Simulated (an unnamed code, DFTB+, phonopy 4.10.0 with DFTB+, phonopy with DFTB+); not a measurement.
# AgI (Fm-3m): cheap methods against DFT phonons, part 3 of 3

Wanted: phonons of AgI (Fm-3m) from tight binding beside DFT, with their cost.

unnamed code; DFT LDA, scalar-relativistic, plane waves, PAW (first level; the others are named where they enter).

So far, highest frequency (cm⁻¹): step 6 (linear response in the unnamed code, LDA) 114; step 8 (force constants by phonopy, DFTB+ GFN1-xTB) 160.

## (12) Force constants by phonopy, DFTB+ GFN1-xTB (own cell)

Level of this step: GFN1-xTB tight binding, periodic (phonopy 4.10.0 with DFTB+).

File phonons.py:

```python
import numpy as np
import phonopy

ph = phonopy.load('phonopy_disp.yaml', produce_fc=False, is_nac=False)
f = np.load('forces.npy')
ph.forces = f - f.mean(axis=1, keepdims=True)
ph.produce_force_constants()
ph.symmetrize_force_constants()
ph.run_mesh([3, 3, 3], is_gamma_center=True)
m = ph.get_mesh_dict()
for q, w, x in zip(m['qpoints'], m['weights'], m['frequencies']):
    print('q', np.round(q, 4), 'weight', w, 'THz', np.round(x, 3))
ph.run_mesh([15, 15, 15], is_gamma_center=True)
ph.run_thermal_properties(temperatures=[100, 300], cutoff_frequency=0.05)
for t, F, S, C in zip(*ph.thermal_properties.thermal_properties):
    print(f'T {t:.0f} K  F {F:.3f} kJ/mol  S {S:.3f} J/K/mol  Cv {C:.3f} J/K/mol')
```

The run is started by

```console
> python phonons.py
```

Output:

```text
<dir> DeprecationWarning: get_mesh_dict() is deprecated. Use the mesh property to access the Mesh result object; its qpoints, weights, frequencies, eigenvectors, and group_velocities attributes replace the dict keys.
  m = ph.get_mesh_dict()
q [0. 0. 0.] weight 1 THz [0.    0.    0.    1.622 1.622 1.622]
q [0.3333 0.     0.    ] weight 8 THz [1.485 1.485 1.881 1.881 2.594 3.682]
q [0.3333 0.3333 0.    ] weight 6 THz [0.873 0.873 2.226 2.551 2.551 3.292]
q [-0.3333  0.3333  0.    ] weight 12 THz [1.367 1.436 2.361 2.428 3.248 3.334]
T 100 K  F 0.061 kJ/mol  S 54.373 J/K/mol  Cv 45.073 J/K/mol
T 300 K  F -16.947 kJ/mol  S 106.950 J/K/mol  Cv 49.302 J/K/mol
```

Worked out from the results:

* share of modes beyond 3i cm⁻¹ on the dense interpolated mesh: 0
* mean frequency: 73 cm⁻¹
* Debye temperature (second moment): 145 K
* logarithmic mean frequency: 66.8 cm⁻¹
* lowest frequency on the path: -0.3709 cm⁻¹
* highest optical zone-centre mode (no LO-TO term): 54.12 cm⁻¹
* lowest optical zone-centre mode: 54.12 cm⁻¹
* lowest mode on the q mesh (acoustic ones at the zone centre apart): 29.13 cm⁻¹
* zero-point energy per atom: 13.58 meV
* heat capacity at 300 K: 24.65 J/(mol atoms K)
* vibrational entropy at 300 K: 53.49 J/(mol atoms K)

No LO-TO term; unit eigenvectors of the mass-weighted matrix. Modes at Γ, with each element's share of the kinetic energy:

```csv
mode,frequency (cm⁻¹),symmetry,Ag %,I %
1,0.0,T1u,46,54
2,0.0,T1u,46,54
3,0.0,T1u,46,54
4,54.1,T1u,54,46
5,54.1,T1u,54,46
6,54.1,T1u,54,46
```

Frequencies (cm⁻¹) at each irreducible wavevector; negative means imaginary. Frequencies by wavevector:

```csv
q (fractions),star,mode 1,mode 2,mode 3,mode 4,mode 5,mode 6
0 0 0,1,0,0,0,54.12,54.12,54.12
0.3333 0 0,8,49.53,49.53,62.76,62.76,86.51,122.8
0.3333 0.3333 0,6,29.13,29.13,74.26,85.1,85.1,109.8
-0.3333 0.3333 0,12,45.59,47.89,78.75,80.98,108.4,111.2
```

Phonopy, no LO-TO term. The phonon branches at the labelled points (cm⁻¹):

```csv
point,branch 1,branch 2,branch 3,branch 4,branch 5,branch 6
Γ,0,0,0,54,54,54
X,33,33,58,91,91,120
U,44,51,65,85,106,113
jump to K,44,51,65,85,106,113
Γ,0,0,0,54,54,54
L,59,59,63,63,109,130
W,44,44,76,88,108,108
X,33,33,58,91,91,120
```

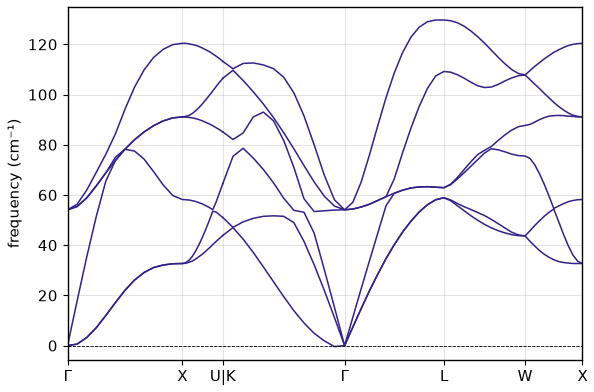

Phonon branches along the path.

The phonon density of states has structure finer than the step of the table below, so its rows give means over 10 cm⁻¹, whole bins alone (the curve runs from -10 to 144 cm⁻¹). Peaks (cm⁻¹: height): Ag 55.7: 0.0587, 102.1: 0.0381; I 53.8: 0.0454, 87.6: 0.0384, 103.0: 0.0331, 114.6: 0.0619.

Phonopy on the run's constants, 17x17x17 mesh, Gaussian sigma 2.0 cm-1. The phonon density of states by wavenumber; means over each step; values in 1/cm⁻¹/cell:

```csv
wavenumber (cm⁻¹),Ag,I
0,3.6e-4,3.9e-4
10,0.00237,0.00231
20,0.00608,0.00522
30,0.0191,0.0129
40,0.0331,0.0211
50,0.0460,0.0350
60,0.0477,0.0323
70,0.0342,0.0250
80,0.0311,0.0290
90,0.0304,0.0307
100,0.0307,0.0267
110,0.0129,0.0385
120,0.00554,0.0347
130,5.0e-4,0.00612
```

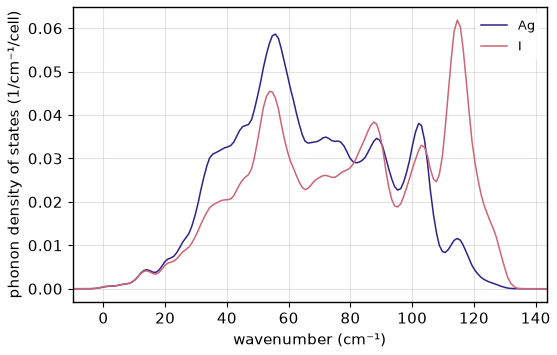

Phonon density of states against wavenumber.

Harmonic thermodynamic functions per atom, summed over the density of states scaled to three modes an atom; melting is ignored. Thermodynamic functions:

```csv
T (K),F_vib (meV/atom),S (J/mol-atom/K),C_V (J/mol-atom/K)
0,13.58,0,0
50,11.02,13.12,17.31
100,0.31,27.2,22.54
200,-37.23,43.55,24.3
300,-87.85,53.49,24.65
400,-147.1,60.6,24.78
500,-212.9,66.14,24.84
600,-283.9,70.67,24.87
700,-359.2,74.5,24.89
800,-438.1,77.83,24.9
900,-520.4,80.76,24.91
1000,-605.5,83.39,24.92
```

The highest mode goes from 114 cm⁻¹ in the first level to 130 cm⁻¹, in a cell 12.0 % larger.

## (13) The two compared: unnamed-code LDA and DFTB+ GFN1-xTB (own cell)

Modes are paired by rank here, not by symmetry.

Worked out from the results:

| Item | Value |
| --- | --- |
| root-mean-square difference | 10.37 cm⁻¹ |
| largest difference | 20.37 cm⁻¹ |

The 12 of 21 modes that differ most. Frequencies side by side:

```csv
q (reciprocal lattice),mode,unnamed-code LDA (cm⁻¹),DFTB+ GFN1-xTB (own cell) (cm⁻¹)
0 0 0,4,74.49,54.12
0 0 0,5,74.49,54.12
0 0 0,6,74.49,54.12
0 0 0.3333,1,31.46,49.53
0 0 0.3333,2,31.46,49.53
0 0 0.3333,3,67.34,62.76
0 0 0.3333,5,81.8,86.51
0 0 0.3333,6,114,122.8
0 0.3333 0.3333,4,91.99,85.1
0 0.3333 0.3333,5,91.99,85.1
0 0.3333 0.3333,6,104.5,109.8
0 0.3333 -0.3333,4,75.39,80.98
```

Differences on the mesh leave out the acoustic modes at Γ and count each listed wavevector once.

The largest difference on the solved modes is 20.4 cm⁻¹, 18 % of the first level's highest frequency, between 74 and 54 cm⁻¹ as paired by rank.

## (14) Displaced cells, DFTB+ GFN2-xTB

Extended tight binding keeps a minimal basis and fitted matrix elements, to save cost against DFT; its parameters were fitted to molecules.

This step: GFN2-xTB tight binding, periodic (DFTB+ 25.1).

File forces.py:

```python
import os
import numpy as np
from ase.io import read, write
from ase.units import Rydberg
from ase.calculators.dftb import Dftb
from glob import glob

def calculator(label):
    return Dftb(label=label, directory=label, kpts={'size': (4, 4, 4), 'gamma': True}, Hamiltonian_='xTB', Hamiltonian_Method='GFN2-xTB', Hamiltonian_SCCTolerance=1e-8, Hamiltonian_MaxSCCIterations=200, Hamiltonian_Filling='Fermi { Temperature [K] = 1160 }', Hamiltonian_Mixer='Broyden { MixingParameter = 0.1 }')

forces = []
for name in sorted(glob('POSCAR-*')):
    atoms = read(name, format='vasp')
    atoms.calc = calculator(name.replace('POSCAR', 'disp'))
    forces.append(atoms.get_forces())
    print(name, 'energy', round(atoms.get_potential_energy(), 6), 'eV  largest force', round(float(abs(forces[-1]).max()), 5), 'eV/A', flush=True)
np.save('forces.npy', np.array(forces))
```

File POSCAR:

```
Ag I 
 1.0000000000000000
    -2.9496692963087381    0.0000000000000000    2.9496692963087381
    -0.0000000000000000    2.9496692963087381    2.9496692963087381
    -2.9496692963087381    2.9496692963087381    0.0000000000000000
 Ag  I  
   1   1
Direct
  0.0000000000000000 -0.0000000000000000  0.0000000000000000
  0.4999999999999999  0.4999999999999999  0.4999999999999998
```

File displace.py:

```python
import phonopy
from phonopy.interface.calculator import read_crystal_structure, write_supercells_with_displacements
cell, info = read_crystal_structure('POSCAR', interface_mode='vasp')
ph = phonopy.Phonopy(cell, supercell_matrix=[3, 3, 3], primitive_matrix='P')
ph.generate_displacements(distance=0.03)
write_supercells_with_displacements('vasp', ph.supercell, ph.supercells_with_displacements)
ph.save('phonopy_disp.yaml')
print(len(ph.supercells_with_displacements), 'displaced supercells of', len(ph.supercell), 'atoms')
```

The run is started by

```console
> python displace.py
> OMP_NUM_THREADS=2 python forces.py
```

Output:

```text
POSCAR-001 energy -5769.675281 eV  largest force 0.08736 eV/A
POSCAR-002 energy -5769.674437 eV  largest force 0.12815 eV/A
```

The largest force components lie between 0.087 and 0.13 eV/Å.

## (15) Force constants by phonopy, DFTB+ GFN2-xTB

phonons.py is that of step 12.

The run is started by

```console
> python phonons.py
```

Output:

```text
<dir> DeprecationWarning: get_mesh_dict() is deprecated. Use the mesh property to access the Mesh result object; its qpoints, weights, frequencies, eigenvectors, and group_velocities attributes replace the dict keys.
  m = ph.get_mesh_dict()
q [0. 0. 0.] weight 1 THz [-0.    -0.     0.     4.071  4.071  4.071]
q [0.3333 0.     0.    ] weight 8 THz [2.104 2.104 2.713 3.467 3.467 4.447]
q [0.3333 0.3333 0.    ] weight 6 THz [1.278 1.278 2.308 4.132 4.35  4.35 ]
q [-0.3333  0.3333  0.    ] weight 12 THz [1.311 2.171 2.592 3.707 4.191 4.56 ]
T 100 K  F 1.881 kJ/mol  S 40.562 J/K/mol  Cv 41.352 J/K/mol
T 300 K  F -12.093 kJ/mol  S 91.294 J/K/mol  Cv 48.788 J/K/mol
```

Numbers from this step:

| Property | Result |
| --- | --- |
| mean frequency | 100.7 cm⁻¹ |
| Debye temperature (second moment) | 200 K |
| logarithmic mean frequency | 91.9 cm⁻¹ |
| lowest frequency on the path | 0 cm⁻¹ |
| highest optical zone-centre mode (no LO-TO term) | 135.8 cm⁻¹ |
| lowest optical zone-centre mode | 135.8 cm⁻¹ |
| lowest mode on the q mesh (acoustic ones at the zone centre apart) | 42.64 cm⁻¹ |
| zero-point energy per atom | 18.72 meV |
| heat capacity at 300 K | 24.40 J/(mol atoms K) |
| vibrational entropy at 300 K | 45.68 J/(mol atoms K) |

No LO-TO term; unit eigenvectors of the mass-weighted matrix. Modes at Γ, with each element's share of the kinetic energy:

```csv
mode,frequency (cm⁻¹),symmetry,Ag %,I %
1,0.0,T1u,46,54
2,0.0,T1u,46,54
3,0.0,T1u,46,54
4,135.8,T1u,54,46
5,135.8,T1u,54,46
6,135.8,T1u,54,46
```

Frequencies (cm⁻¹) at each irreducible wavevector; negative means imaginary. Frequencies by wavevector:

```csv
q (fractions),star,mode 1,mode 2,mode 3,mode 4,mode 5,mode 6
0 0 0,1,0,0,0,135.8,135.8,135.8
0.3333 0 0,8,70.18,70.18,90.5,115.7,115.7,148.3
0.3333 0.3333 0,6,42.64,42.64,76.99,137.8,145.1,145.1
-0.3333 0.3333 0,12,43.72,72.43,86.47,123.7,139.8,152.1
```

The top of the spectrum, reached at another wavevector, goes from 114 cm⁻¹ in the first level to 158 cm⁻¹ in the same cell, which was relaxed with LDA and not with GFN2-xTB.

## (16) The two compared: unnamed-code LDA and DFTB+ GFN2-xTB

Modes are paired by rank here, not by symmetry.

Worked out from the results:

* root-mean-square difference: 39.45 cm⁻¹
* largest difference: 61.31 cm⁻¹

The 12 of 21 modes that differ most. Frequencies side by side:

```csv
q (reciprocal lattice),mode,unnamed-code LDA (cm⁻¹),DFTB+ GFN2-xTB (cm⁻¹)
0 0 0,4,74.49,135.8
0 0 0,5,74.49,135.8
0 0 0,6,74.49,135.8
0 0 0.3333,1,31.46,70.18
0 0 0.3333,2,31.46,70.18
0 0 0.3333,4,67.34,115.7
0 0 0.3333,6,114,148.3
0 0.3333 0.3333,4,91.99,137.8
0 0.3333 0.3333,5,91.99,145.1
0 0.3333 0.3333,6,104.5,145.1
0 0.3333 -0.3333,4,75.39,123.7
0 0.3333 -0.3333,6,109.1,152.1
```

Differences on the mesh leave out the acoustic modes at Γ and count each listed wavevector once.

The largest difference on the solved modes is 61.3 cm⁻¹, 54 % of the first level's highest frequency, between 74 and 136 cm⁻¹ as paired by rank.

## (17) The ladder

Results and cost are set side by side.

The reference's highest value is that of its solved modes. Ladder, by row:

```csv
level,volume (Å³/atom),highest (cm⁻¹),mean of the real modes (cm⁻¹),"deepest imaginary point, path included (cm⁻¹; 0: none)",zero-point energy (eV/cell),CPU time (s)
unnamed-code LDA,25.66,114,70.5,0,0.02624,543.6
DFTB+ GFN1-xTB,25.66,160.4,91.2,-10.1,–,–
DFTB+ GFN1-xTB (own cell),28.75,129.7,73,0,0.02716,–
DFTB+ GFN2-xTB,25.66,158.5,100.7,0,0.03744,–
```

The highest mode spans 114.0 to 160.4 cm⁻¹ over the rows.

## (18) Outcome

| Property | Result |
| --- | --- |
| space group after relaxation | Fm-3m |
| volume per atom | 25.7 Å³ |
| gap on the k-mesh | 0.157 eV |
| highest optical zone-centre mode (no LO-TO term) (first level) | 74.5 cm⁻¹ |
| lowest mode on the q mesh (acoustic ones at the zone centre apart) (first level) | 29.8 cm⁻¹ |
| zero-point energy per atom (first level) | 13.1 meV |
| heat capacity at 300 K (first level) | 24.7 J/(mol atoms K) |
| highest frequency, unnamed-code LDA | 114 cm⁻¹ |
| highest frequency, DFTB+ GFN1-xTB | 160.4 cm⁻¹ |
| highest frequency, DFTB+ GFN1-xTB (own cell) | 129.7 cm⁻¹ |
| highest frequency, DFTB+ GFN2-xTB | 158.5 cm⁻¹ |

In the first level's cell, DFTB+ GFN1-xTB misses unnamed-code LDA by 23 %, and DFTB+ GFN2-xTB, the farthest, misses it by 35 % of its highest frequency (root mean square). Each in its own relaxed cell, DFTB+ GFN1-xTB misses unnamed-code LDA by 9.1 % of its highest frequency (root mean square). With unnamed-code LDA, AgI is stable on the wavevectors solved, and its spectrum reaches 114 cm⁻¹. Where modes are paired by rank, a crossing of modes can hide larger changes than these shares show. The relaxed volume lies over 12 % from the listed cell, so the listed entry may be faulty or another phase. On stability, DFTB+ GFN1-xTB disagrees with the reference. No LO-TO term was added to the displaced-cell results, so polar modes near Γ lack their splitting. Fitted and semiempirical models are trusted only near the systems that they were fitted to. These are harmonic frequencies at zero temperature: anharmonic shifts and linewidths and thermal expansion are left out. Spin-orbit coupling is left out, which can matter for the heavy elements here. The structure comes from a database and need not be the phase that is stable at ambient conditions.

[Host names and launcher messages were left out of these logs when they were recorded.]

[Logs are printed without paths, hosts, clocks, repeated set-up lines and the standing remarks that a program may print on its own settings, such as how far it seeks lower states.]

[Hosts, paths, dates, database ids (printed as entryN), source tags and the programs' standing remarks are cut or masked in the printed files.]
